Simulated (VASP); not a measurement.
# Neighbours in Se, shell by shell

Se in the cubic space group Im3̄m; a = 3.371 Å. Cell and atoms were relaxed with PBEsol in VASP.

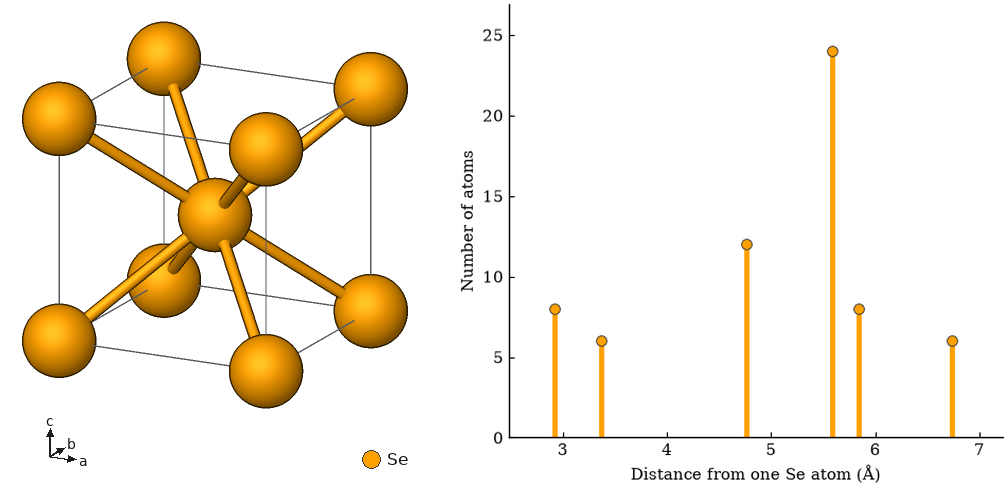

Counting outward from one Se, the atoms come in shells: 8 Se at 2.92 Å, 6 Se at 3.37 Å, 12 Se at 4.77 Å and 24 Se at 5.59 Å. Eight nearest neighbours with six more only 15 % farther out mark a body-centred cubic lattice. A pair distribution function has its peaks at these distances, each broadened by the atoms' motion.

```
distance (Å)  element  atoms
       2.919       Se      8
       3.371       Se      6
       4.767       Se     12
       5.590       Se     24
       5.838       Se      8
       6.741       Se      6
```

This is not the usual form of Se, which has the space group P3₁21.

Cost of the run (VASP, cell relaxation, PBEsol, Se, 1 atom, k-mesh 8×8×8, cutoff 450 eV): 2.2 s of wall time on 2 MPI ranks of Intel Xeon 6975P-C (Granite Rapids), shared host.
